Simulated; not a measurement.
Run report: NaF, elastic-constant calculation

NaF (Fm-3m, 2 atoms in the cell), computed with DFT, PBEsol, all-electron LAPW, no spin polarisation.

The structure derives from an entry of the Crystallography Open Database. Figures and captions count atoms from 1; the log counts them from 0 in places.

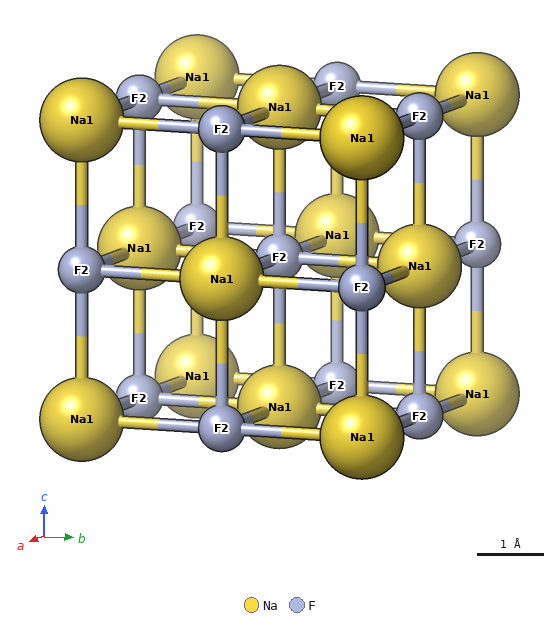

*The input geometry (ball-and-stick view of the cell 4 times as large as that of the calculation, set on its symmetry axes, seen slightly off an axis; atoms are numbered from 1 in the order of the input).*

Results in brief:

```csv
quantity,value
outcome,converged
space group (tolerance 0.01 Å),Fm-3m (225)
electrons in bands (core shells apart),16
free energy,−7123.0149 eV
Fermi energy,3.847 eV
gap on the k-point mesh,6.18 eV
pressure,−0.02 GPa
largest force (length of the vector),under 0.001 eV/Å
hardware,"1 thread of Arm Neoverse V1, 24 GiB of memory available, shared host"
wall time,65 s
peak memory,0.45 GiB
```

Remarks:

Settings chosen away from the usual ones: scf.n_extra_bands = 32, scf.occupations.method = "cold", scf.occupations.width = 0.025, kpoints.mp_grid.grid = [8, 8, 8]. These settings are looser than, or depart from, a standard set-up, so the numbers are not reference values for this system.

The input:
```yaml
crystal:
  lattice:
    - [0.0, 2.31509989165, 2.31509989165]
    - [2.31509989165, 0.0, 2.31509989165]
    - [2.31509989165, 2.31509989165, 0.0]
  atoms:
    - { symbol: Na, position: [0.0, 0.0, 0.0] }
    - { symbol: F, position: [0.5, 0.5, 0.5] }
kpoints:
  mp_grid: { grid: [8, 8, 8] }
scf:
  occupations: { method: cold, width: 0.025 }
  n_extra_bands: 32
hamiltonian:
  xc: pbesol
  pseudopotentials: { kind: all_electron, lapw: { basis_error: 0.001 } }
elastic:
  mode: relaxed_ion
  stencil: two_point
  amplitude: 0.008
```

Launch command:
```bash
dft run input.yaml --threads 1 --pin off --max-ram 2560MiB --backend cpu --events-out ev --progress --plain --runs-dir out
```

Output:
```
LAPW: plane waves up to 8.542 Å⁻¹, error target 1.0e-3 eV per atom; small_component_spin mean_spin; F in spheres of 1.115 Å, 7 of its electrons in bands, Dirac shells []; Na in spheres of 1.131 Å, 9 of its electrons in bands, Dirac shells [] (how accurate: hamiltonian.pseudopotentials.lapw.basis_error, Limitations)
scf.n_extra_bands = 32 over 8 filled bands (N_el = 16.0): the run solves 40 bands
Engine: dft, aarch64-unknown-linux-gnu
Pseudopotentials: kind: all_electron
Pseudopotential: Na, LAPW, valence charge 9, lapw/all_electron/scalar/gaussian/Na, Koelling and Harmon's equation, gaussian nucleus
Pseudopotential: F, LAPW, valence charge 7, lapw/all_electron/scalar/gaussian/F, Koelling and Harmon's equation, gaussian nucleus
Functional definition: PBEsol
  exchange = pbesol_x
  correlation = pbesol_c
Crystal: 2 atoms, lattice volume = 24.816 Å³
Basis set: ecut = 277.98869037595136 eV, 259 PW (Γ), exchange–correlation at level 2
Bands: 40, of which v1, the nominal top of the filled ones, is band 8 counted from 1 (7 counted from 0)
Symmetry: 48 space group operations
Space group: Fm-3m (ITA 225), of the structure as read, at distance tolerance 2.9e-5 Å
k-points: 29 of 512
Non-local potential: Na, projectors of the file, none
Non-local potential: F, projectors of the file, none
Initial density: superposition of atomic densities (chi_scale 0.1, normalization cell, long waves kept (reshape's long-wave potential 0.00 eV rms))
Initial wavefunctions: plane waves of lowest kinetic energy (no species holds an atomic orbital)
Functional: x = pbesol(κ = 0.804, μ = 0.12345679012345678), c = pbesol(β = 0.046)
iter 1 solved again at ethr=5.29e-3 eV; its pass at ethr=1.00e-1 eV (dr2=8.46e-1 eV) is discarded
SCF iter   1: F=—  HF=-7123.825128 eV  |F-HF|=—  |Δ(HF+E_count)|=         —  Δρ=5.17e-2  dr2=8.46e-1  ethr=5.29e-3  ⟨swp⟩=2.0  Hψ=7045  notcnv=0
preconditioner: auto → none  [insulator: Δε(μ)=8.164 eV  Ē_g=53.929 eV  σ=0.025 eV  W_gap=1.00  n_scr=8 (ndim 8)  ℏωp=27.9 eV  f_vac=0.000  D(μ)=0.00/eV (n_scr^D=0)  ε∞_Penn≈1.3]
iter 2 solved again at ethr=2.40e-5 eV; its pass at ethr=5.29e-3 eV (dr2=3.85e-3 eV) is discarded
SCF iter   2: F=—  HF=-7123.169472 eV  |F-HF|=—  |Δ(HF+E_count)|=   6.56e-1  S|Δr|=    0.00e0  Δρ=6.49e-3  dr2=3.85e-3  ethr=2.40e-5  ⟨swp⟩=3.7  Hψ=5854  notcnv=0  defer=1
SCF iter   3: F=—  HF=-7123.014910 eV  |F-HF|=—  |Δ(HF+E_count)|=   1.55e-1  S|Δr|=    0.00e0  Δρ=1.05e-2  dr2=3.68e-2  ethr=2.40e-5  ⟨swp⟩=3.1  Hψ=3651  notcnv=0
SCF iter   4: F=—  HF=-7123.014793 eV  |F-HF|=—  |Δ(HF+E_count)|=         —  Δρ=5.25e-4  dr2=4.96e-5  ethr=2.40e-5  ⟨swp⟩=3.3  Hψ=3710  notcnv=0
the basis was enlarged: its passes take 185.9 KiB over the memory plan, 1 of 1 planned eigensolver slots
SCF iter   5: F=—  HF=-7123.014940 eV  |F-HF|=—  |Δ(HF+E_count)|=   1.47e-4  S|Δr|=    0.00e0  Δρ=1.77e-4  dr2=8.08e-6  ethr=3.10e-7  ⟨swp⟩=2.9  Hψ=2475  notcnv=0
SCF iter   6: F=—  HF=-7123.014940 eV  |F-HF|=—  |Δ(HF+E_count)|=   3.64e-7  S|Δr|=    0.00e0  Δρ=1.14e-4  dr2=4.12e-6  ethr=5.05e-8  ⟨swp⟩=2.8  Hψ=2438  notcnv=0
SCF iter   7: F=—  HF=-7123.014939 eV  |F-HF|=—  |Δ(HF+E_count)|=   1.23e-6  S|Δr|=    0.00e0  Δρ=6.65e-6  dr2=1.24e-8  ethr=2.58e-8  ⟨swp⟩=2.0  Hψ=2278  notcnv=0
SCF iter   8: F=—  HF=-7123.014939 eV  |F-HF|=—  |Δ(HF+E_count)|=   2.64e-8  S|Δr|=    0.00e0  Δρ=2.07e-7  dr2=6.17e-12  ethr=7.72e-11  ⟨swp⟩=2.9  Hψ=2294  notcnv=0
SCF iter   9: F=-7123.014939 eV  HF=-7123.014939 eV  |F-HF|=0.00e0  |Δ(HF+E_count)|=  3.82e-11  S|Δr|=    0.00e0  Δρ=1.30e-8  dr2=1.69e-14  ethr=1.26e-12 (applied; sched 1.00e-12)  ⟨swp⟩=2.0  Hψ=2248  notcnv=0
SCF 1 converged in 9 iterations: F = -7123.014939 eV  dr2 = 1.69e-14
Crystal: 2 atoms, lattice volume = 24.618 Å³
Basis set: ecut = 279.48125157278315 eV, 259 PW (Γ), exchange–correlation at level 2
Symmetry: 16 space group operations
k-points: 59 of 512
Initial density: handed on by an earlier stage of this run
Initial wavefunctions: plane waves of lowest kinetic energy (no species holds an atomic orbital; no wavefunctions were taken with the density)
iter 1 solved again at ethr=1.01e-7 eV; its pass at ethr=1.00e-1 eV (dr2=1.62e-5 eV) is discarded
SCF iter   1: F=—  HF=-7123.014464 eV  |F-HF|=—  |Δ(HF+E_count)|=         —  Δρ=2.48e-4  dr2=1.63e-5  ethr=1.01e-7  ⟨swp⟩=7.2  Hψ=20350  notcnv=0
preconditioner: auto → none  [insulator: Δε(μ)=6.220 eV  Ē_g=53.580 eV  σ=0.025 eV  W_gap=1.00  n_scr=8 (ndim 8)  ℏωp=28.0 eV  f_vac=0.091  D(μ)=0.00/eV (n_scr^D=0)  ε∞_Penn≈1.3]
SCF iter   2: F=—  HF=-7123.014438 eV  |F-HF|=—  |Δ(HF+E_count)|=   2.65e-5  S|Δr|=    0.00e0  Δρ=1.07e-4  dr2=2.99e-6  ethr=1.01e-7  ⟨swp⟩=2.0  Hψ=4583  notcnv=0
SCF iter   3: F=—  HF=-7123.014438 eV  |F-HF|=—  |Δ(HF+E_count)|=   4.71e-8  S|Δr|=    0.00e0  Δρ=6.19e-5  dr2=1.00e-6  ethr=1.87e-8  ⟨swp⟩=2.0  Hψ=4582  notcnv=0
iter 4 solved again at ethr=3.36e-11 eV; its pass at ethr=6.27e-9 eV (dr2=5.38e-9 eV) is discarded
SCF iter   4: F=—  HF=-7123.014438 eV  |F-HF|=—  |Δ(HF+E_count)|=   4.01e-7  S|Δr|=    0.00e0  Δρ=6.01e-6  dr2=5.37e-9  ethr=3.36e-11  ⟨swp⟩=2.0  Hψ=7886  notcnv=0
SCF iter   5: F=—  HF=-7123.014438 eV  |F-HF|=—  |Δ(HF+E_count)|=   1.61e-8  S|Δr|=    0.00e0  Δρ=5.87e-7  dr2=5.19e-11  ethr=3.36e-11  ⟨swp⟩=2.8  Hψ=4634  notcnv=0
SCF iter   6: F=—  HF=-7123.014438 eV  |F-HF|=—  |Δ(HF+E_count)|=  1.06e-10  S|Δr|=    0.00e0  Δρ=7.50e-8  dr2=5.92e-13  ethr=1.27e-12 (applied; sched 1.00e-12)  ⟨swp⟩=2.0  Hψ=4582  notcnv=0
SCF iter   7: F=-7123.014438 eV  HF=-7123.014438 eV  |F-HF|=3.64e-12  |Δ(HF+E_count)|=  4.00e-11  S|Δr|=    0.00e0  Δρ=2.02e-8  dr2=4.04e-14  ethr=1.27e-12 (applied; sched 1.00e-12)  ⟨swp⟩=2.0  Hψ=4582  notcnv=0
SCF 2 converged in 7 iterations: F = -7123.014438 eV  dr2 = 4.04e-14
Crystal: 2 atoms, lattice volume = 25.015 Å³
Basis set: ecut = 276.5158982946957 eV, 259 PW (Γ), exchange–correlation at level 2
iter 1 solved again at ethr=1.07e-7 eV; its pass at ethr=1.00e-1 eV (dr2=1.71e-5 eV) is discarded
SCF iter   1: F=—  HF=-7123.014460 eV  |F-HF|=—  |Δ(HF+E_count)|=         —  Δρ=2.48e-4  dr2=1.70e-5  ethr=1.07e-7  ⟨swp⟩=7.2  Hψ=20287  notcnv=0
preconditioner: auto → none  [insulator: Δε(μ)=6.145 eV  Ē_g=53.197 eV  σ=0.025 eV  W_gap=1.00  n_scr=8 (ndim 8)  ℏωp=27.8 eV  f_vac=0.097  D(μ)=0.00/eV (n_scr^D=0)  ε∞_Penn≈1.3]
SCF iter   2: F=—  HF=-7123.014434 eV  |F-HF|=—  |Δ(HF+E_count)|=   2.61e-5  S|Δr|=    0.00e0  Δρ=1.05e-4  dr2=3.01e-6  ethr=1.06e-7  ⟨swp⟩=2.0  Hψ=4584  notcnv=0
SCF iter   3: F=—  HF=-7123.014434 eV  |F-HF|=—  |Δ(HF+E_count)|=   3.30e-7  S|Δr|=    0.00e0  Δρ=6.42e-5  dr2=1.13e-6  ethr=1.88e-8  ⟨swp⟩=2.0  Hψ=4584  notcnv=0
SCF iter   4: F=—  HF=-7123.014434 eV  |F-HF|=—  |Δ(HF+E_count)|=   4.46e-7  S|Δr|=    0.00e0  Δρ=2.35e-5  dr2=1.50e-7  ethr=7.05e-9  ⟨swp⟩=2.0  Hψ=4584  notcnv=0
iter 5 solved again at ethr=3.04e-11 eV; its pass at ethr=9.36e-10 eV (dr2=4.86e-9 eV) is discarded
SCF iter   5: F=—  HF=-7123.014434 eV  |F-HF|=—  |Δ(HF+E_count)|=   8.82e-8  S|Δr|=    0.00e0  Δρ=4.25e-6  dr2=4.86e-9  ethr=3.04e-11  ⟨swp⟩=2.0  Hψ=7888  notcnv=0
SCF iter   6: F=—  HF=-7123.014434 eV  |F-HF|=—  |Δ(HF+E_count)|=   3.03e-9  S|Δr|=    0.00e0  Δρ=3.82e-7  dr2=3.93e-11  ethr=3.04e-11  ⟨swp⟩=2.0  Hψ=4584  notcnv=0
SCF iter   7: F=—  HF=-7123.014434 eV  |F-HF|=—  |Δ(HF+E_count)|=  1.55e-11  S|Δr|=    0.00e0  Δρ=2.60e-8  dr2=1.41e-13  ethr=1.25e-12 (applied; sched 1.00e-12)  ⟨swp⟩=2.0  Hψ=4584  notcnv=0
SCF iter   8: F=-7123.014434 eV  HF=-7123.014434 eV  |F-HF|=3.64e-12  |Δ(HF+E_count)|=  1.82e-11  S|Δr|=    0.00e0  Δρ=7.97e-10  dr2=1.52e-16  ethr=1.25e-12 (applied; sched 1.00e-12)  ⟨swp⟩=2.0  Hψ=4584  notcnv=0
SCF 3 converged in 8 iterations: F = -7123.014434 eV  dr2 = 1.52e-16
Basis set: ecut = 277.9916556281855 eV, 259 PW (Γ), exchange–correlation at level 2
Symmetry: 8 space group operations
k-points: 95 of 512
iter 1 solved again at ethr=2.94e-8 eV; its pass at ethr=1.00e-1 eV (dr2=4.70e-6 eV) is discarded
SCF iter   1: F=—  HF=-7123.014823 eV  |F-HF|=—  |Δ(HF+E_count)|=         —  Δρ=1.31e-4  dr2=4.68e-6  ethr=2.94e-8  ⟨swp⟩=7.8  Hψ=34208  notcnv=0
preconditioner: auto → none  [insulator: Δε(μ)=6.174 eV  Ē_g=53.387 eV  σ=0.025 eV  W_gap=1.00  n_scr=8 (ndim 8)  ℏωp=27.9 eV  f_vac=0.097  D(μ)=0.00/eV (n_scr^D=0)  ε∞_Penn≈1.3]
SCF iter   2: F=—  HF=-7123.014802 eV  |F-HF|=—  |Δ(HF+E_count)|=   2.08e-5  S|Δr|=    0.00e0  Δρ=6.88e-5  dr2=1.23e-6  ethr=2.93e-8  ⟨swp⟩=2.0  Hψ=7374  notcnv=0
iter 3 solved again at ethr=7.00e-12 eV; its pass at ethr=7.68e-9 eV (dr2=1.12e-9 eV) is discarded
SCF iter   3: F=—  HF=-7123.014804 eV  |F-HF|=—  |Δ(HF+E_count)|=   1.72e-6  S|Δr|=    0.00e0  Δρ=3.00e-6  dr2=1.12e-9  ethr=7.00e-12  ⟨swp⟩=2.9  Hψ=13053  notcnv=0
SCF iter   4: F=—  HF=-7123.014804 eV  |F-HF|=—  |Δ(HF+E_count)|=   4.41e-9  S|Δr|=    0.00e0  Δρ=1.55e-6  dr2=6.62e-10  ethr=7.00e-12  ⟨swp⟩=2.9  Hψ=7505  notcnv=0
SCF iter   5: F=—  HF=-7123.014804 eV  |F-HF|=—  |Δ(HF+E_count)|=   2.20e-9  S|Δr|=    0.00e0  Δρ=1.73e-7  dr2=2.29e-12  ethr=4.14e-12  ⟨swp⟩=2.0  Hψ=7374  notcnv=0
SCF iter   6: F=—  HF=-7123.014804 eV  |F-HF|=—  |Δ(HF+E_count)|=  7.09e-11  S|Δr|=    0.00e0  Δρ=8.89e-8  dr2=4.73e-13  ethr=1.26e-12 (applied; sched 1.00e-12)  ⟨swp⟩=2.0  Hψ=7374  notcnv=0
SCF iter   7: F=-7123.014804 eV  HF=-7123.014804 eV  |F-HF|=3.82e-11  |Δ(HF+E_count)|=  5.28e-11  S|Δr|=    0.00e0  Δρ=2.85e-8  dr2=4.93e-14  ethr=1.26e-12 (applied; sched 1.00e-12)  ⟨swp⟩=2.0  Hψ=7374  notcnv=0
SCF 4 converged in 7 iterations: F = -7123.014804 eV  dr2 = 4.93e-14
Basis set: ecut = 277.9916556281854 eV, 259 PW (Γ), exchange–correlation at level 2
iter 1 solved again at ethr=2.92e-8 eV; its pass at ethr=1.00e-1 eV (dr2=4.67e-6 eV) is discarded
SCF iter   1: F=—  HF=-7123.014823 eV  |F-HF|=—  |Δ(HF+E_count)|=         —  Δρ=1.31e-4  dr2=4.68e-6  ethr=2.92e-8  ⟨swp⟩=7.8  Hψ=34229  notcnv=0
SCF iter   2: F=—  HF=-7123.014802 eV  |F-HF|=—  |Δ(HF+E_count)|=   2.10e-5  S|Δr|=    0.00e0  Δρ=6.88e-5  dr2=1.23e-6  ethr=2.92e-8  ⟨swp⟩=2.0  Hψ=7374  notcnv=0
iter 3 solved again at ethr=7.07e-12 eV; its pass at ethr=7.67e-9 eV (dr2=1.13e-9 eV) is discarded
SCF iter   3: F=—  HF=-7123.014804 eV  |F-HF|=—  |Δ(HF+E_count)|=   1.72e-6  S|Δr|=    0.00e0  Δρ=3.01e-6  dr2=1.13e-9  ethr=7.07e-12  ⟨swp⟩=2.9  Hψ=13056  notcnv=0
SCF iter   4: F=—  HF=-7123.014804 eV  |F-HF|=—  |Δ(HF+E_count)|=   4.51e-9  S|Δr|=    0.00e0  Δρ=1.59e-6  dr2=6.90e-10  ethr=7.07e-12  ⟨swp⟩=2.9  Hψ=7506  notcnv=0
SCF iter   5: F=—  HF=-7123.014804 eV  |F-HF|=—  |Δ(HF+E_count)|=   2.30e-9  S|Δr|=    0.00e0  Δρ=1.73e-7  dr2=2.17e-12  ethr=4.31e-12  ⟨swp⟩=2.0  Hψ=7374  notcnv=0
SCF iter   6: F=—  HF=-7123.014804 eV  |F-HF|=—  |Δ(HF+E_count)|=  5.46e-11  S|Δr|=    0.00e0  Δρ=8.94e-8  dr2=4.78e-13  ethr=1.26e-12 (applied; sched 1.00e-12)  ⟨swp⟩=2.0  Hψ=7374  notcnv=0
SCF iter   7: F=-7123.014804 eV  HF=-7123.014804 eV  |F-HF|=2.91e-11  |Δ(HF+E_count)|=  6.37e-11  S|Δr|=    0.00e0  Δρ=2.86e-8  dr2=4.96e-14  ethr=1.26e-12 (applied; sched 1.00e-12)  ⟨swp⟩=2.0  Hψ=7374  notcnv=0
SCF 5 converged in 7 iterations: F = -7123.014804 eV  dr2 = 4.96e-14
SCF converged after 9 iterations
Stability not checked: this state was not tested for a lower state beside it, because cold or Methfessel-Paxton smearing, or corrected tetrahedra, fill the levels in a way that the test cannot read (fill_not_monotonic; see scf.lower_state_search)
Free energy (F): -7123.014939 eV
Harris-Foulkes:  -7123.014939 eV  (|F-HF|=0.00e0)
Internal energy: -7123.014939 eV  (E = F + TS)
E sigma→0 (E₀):  -7123.014939 eV
Fermi energy:    3.847391 eV
Step filling:    the computed levels leave a gap of 6.1844 eV = 247.4 smearing widths at the electron count; against every level under it full and every level over it empty, smearing changes F+E_penalty+E_count by +0.00e0 meV and its σ→0 estimate by +0.00e0 meV
--- Per-component energies (eV) ---
  E_band       = -236.360527
  E_kinetic    = 7121.032086
  E_xc         = -656.898498
  E_electrostatic = -13587.148528  (all electrons and nuclei)
  E_smearing   = -0.000000  (= −TS)
  E_closure    = 0.000000  (closes the sum)
  E_atoms      = -7114.259834  (free atoms, spherical and without spin; not in F)
  Σ components = -7123.014939   (vs F -7123.014939, Δ=0.00e0)
  Basis errors (estimates in eV, not in F): energy 4.2e-4 per atom: plane waves 3.9e-4 (2.1e-4 summed), levels above the bands 0.0e0, relativity 3.5e-8, radial functions 3.9e-5, core shells 2.0e-8; eigenvalues (radial functions only) 2.0e-4; not estimated: angular momenta, meshes, grids; target (lapw.basis_error) 1.0e-3; muffin-tin radii F 1.115 Å, Na 1.131 Å
--- Forces (eV/Å), atoms counted from 1 ---
  atom   1  Na    -0.00000000     0.00000000    -0.00000000
  atom   2  F      0.00000000    -0.00000000    -0.00000000
  max |Σ_I F_I| component: 9.76e-30 eV/Å
--- Stress (GPa, compression-positive) ---
       -0.016518       0.000000      -0.000000
        0.000000      -0.016518       0.000000
       -0.000000       0.000000      -0.016518
  P = ⅓ Tr σ = -0.0165 GPa (-0.165 kbar)
--- Band table (eV; the first three rows and the last of 29) ---
  k-point 0: bands = ["-46.0279", "-18.3119", "-18.0635", "-18.0635", "-18.0635", "0.7375", "0.7375", "0.7375", "6.9219", "19.5814", "19.5814", "19.5814", "22.3040", "24.6220", "24.6220", "27.4649", "27.4649", "27.4649", "34.4923", "34.4923", "34.4923", "39.7090", "48.4500", "48.4500", "48.4500", "50.2708", "52.7940", "52.7940", "53.7036", "53.7036", "53.7036", "61.0952", "61.0952", "65.6270", "65.6270", "65.6270", "67.2006", "67.2006", "67.2006", "72.8863"]
  k-point 1: bands = ["-46.0259", "-18.5129", "-18.0654", "-18.0654", "-17.8432", "0.4352", "0.6987", "0.6987", "7.4722", "17.8138", "19.8220", "19.8220", "24.0618", "24.0618", "24.2486", "27.6106", "28.2216", "28.2216", "33.3159", "34.9366", "34.9366", "40.9680", "45.8814", "45.8814", "48.8586", "50.7878", "51.2578", "51.2578", "54.0310", "58.5546", "58.5546", "60.2538", "60.2538", "63.6900", "64.5924", "65.2375", "65.2375", "65.7035", "65.7035", "68.8935"]
  k-point 2: bands = ["-46.0210", "-18.7440", "-18.0698", "-18.0698", "-17.5647", "-0.1770", "0.6063", "0.6063", "8.7928", "15.7243", "20.3563", "20.3563", "23.4038", "23.4038", "25.0115", "29.1971", "29.4710", "29.4710", "32.2996", "35.8894", "35.8894", "42.3101", "42.3101", "43.3829", "49.3937", "51.7407", "51.9066", "51.9066", "55.0125", "56.4070", "56.4070", "58.7836", "60.6413", "61.7375", "61.7375", "63.1601", "63.1601", "65.5231", "66.0958", "66.0958"]
  k-point 28: bands = ["-46.0098", "-18.5437", "-18.1632", "-18.1632", "-17.6001", "-0.1538", "-0.1538", "0.1565", "13.7902", "13.7902", "15.9159", "17.5315", "24.1003", "24.1003", "27.4718", "28.7296", "33.4020", "34.6110", "37.9686", "37.9686", "39.6692", "39.6692", "39.7074", "42.4512", "47.9586", "47.9586", "48.8489", "49.0053", "51.2873", "51.2873", "53.1668", "53.9092", "54.4178", "54.4178", "54.7866", "58.3856", "67.2870", "67.2870", "67.8780", "72.1763"]
--- Elastic constants: 2 strain directions × 2 members + reference (group order 48) ---
  dense FFT box of the reference and of every strained cell: 18×18×18
  strains applied: 11, 23; error gains: componentwise 1.00 (the most a stress slope's error grows in a printed constant), spectral 1.73 (1 for all six strains in a standard setting)
  C = ∂σ_k/∂η_j (tension-positive GPa; Voigt order 11 22 33 23 13 12):
       101.525     21.870     21.870     -0.000     -0.000     -0.000
        21.870    101.525     21.870     -0.000     -0.000      0.000
        21.870     21.870    101.525      0.000      0.000     -0.000
        -0.000      0.000      0.000     27.266      0.000     -0.000
         0.000     -0.000     -0.000     -0.000     27.266      0.000
         0.000     -0.000     -0.000     -0.000     -0.000     27.266
  reference stress σ⁰ (GPa):      0.017      0.017      0.017     -0.000      0.000     -0.000
  no Pulay correction (none for the plane-wave cutoff is built on LAPW): the batch's stresses and constants are at fixed plane waves
  C* (energy form; C + prestress term) asymmetry max|C*_kj − C*_jk| = 3.553e-15 GPa — a small one proves nothing (zero by symmetry where the batch's group is 432, −43m or m−3m); a large one is finite-difference/SCF noise where every solve meets its electron count
  moduli (Voigt/Reuss/Hill, GPa): K = 48.42/48.42/48.42   G = 32.29/31.20/31.75   E = 78.16   ν = 0.231
  mechanically stable: yes (min eigenvalue of sym C = 27.27 GPa)
  where every solve meets its electron count the energy-path curvature estimates C_jj along a normal strain and C_jj − ¼(σ⁰_aa + σ⁰_bb) along a shear (ab), closely only under elastic.basis: deformed
  strain η (Voigt 11):  stress-route row diagonal C_11 = 101.52 GPa, energy-path curvature d²(F+E_count)/dδ²/Ω₀ = 101.45 GPa
         δ    σ_11 (GPa)             F (eV)   n_scf  n_hpsi   n_pw
    -8.000e-3      -0.8398       -7123.0144383       7   51683    273   relax 0 steps, max|allowed force component| 1.58e-30 eV/Å
     8.000e-3       0.7846       -7123.0144341       8   56159    273   relax 0 steps, max|allowed force component| 3.20e-31 eV/Å
  strain η (Voigt 23):  stress-route row diagonal C_44 = 27.27 GPa, energy-path curvature d²(F+E_count)/dδ²/Ω₀ = 27.25 GPa
         δ    σ_23 (GPa)             F (eV)   n_scf  n_hpsi   n_pw
    -8.000e-3      -0.2181       -7123.0148040       7   85046    273   relax 0 steps, max|allowed force component| 3.94e-30 eV/Å
     8.000e-3       0.2181       -7123.0148040       7   85069    273   relax 0 steps, max|allowed force component| 7.89e-31 eV/Å
```

File elastic.tsv:
```
# convention: tension-positive GPa; Voigt order 11 22 33 23 13 12; engineering shear strains; stresses and constants hold the Pulay correction, whose part of sigma0, of c and of each member's stress the lines and columns named pulay_correction_..._gpa give (of
# sigma0_gpa = 1.6517791997e-2 1.6517791997e-2 1.6517791997e-2 -2.5477223014e-16 1.1580555915e-16 -1.1580555915e-16
# pulay_correction_withheld = augmented_plane_waves
# c_energy_asymmetry_gpa = 3.5527136788e-15
# group_order = 48
# error_gain_componentwise = 1.0000000000e0	error_gain_spectral = 1.7320508076e0
# k_voigt_gpa = 4.8421534771e1	k_reuss_gpa = 4.8421534771e1	k_hill_gpa = 4.8421534771e1
# g_voigt_gpa = 3.2290452983e1	g_reuss_gpa = 3.1202284122e1	g_hill_gpa = 3.1746368553e1
# youngs_gpa = 7.8158267674e1	poisson = 2.3097965590e-1
# min_eigenvalue_gpa = 2.7265759083e1	stable = true
# k	c_k1_gpa	c_k2_gpa	c_k3_gpa	c_k4_gpa	c_k5_gpa	c_k6_gpa	c_energy_k1_gpa	c_energy_k2_gpa	c_energy_k3_gpa	c_energy_k4_gpa	c_energy_k5_gpa	c_energy_k6_gpa	pulay_correction_c_k1_gpa	pulay_correction_c_k2_gpa	pulay_correction_c_k3_gpa	pulay_correction_c_k4_gpa	pu
```
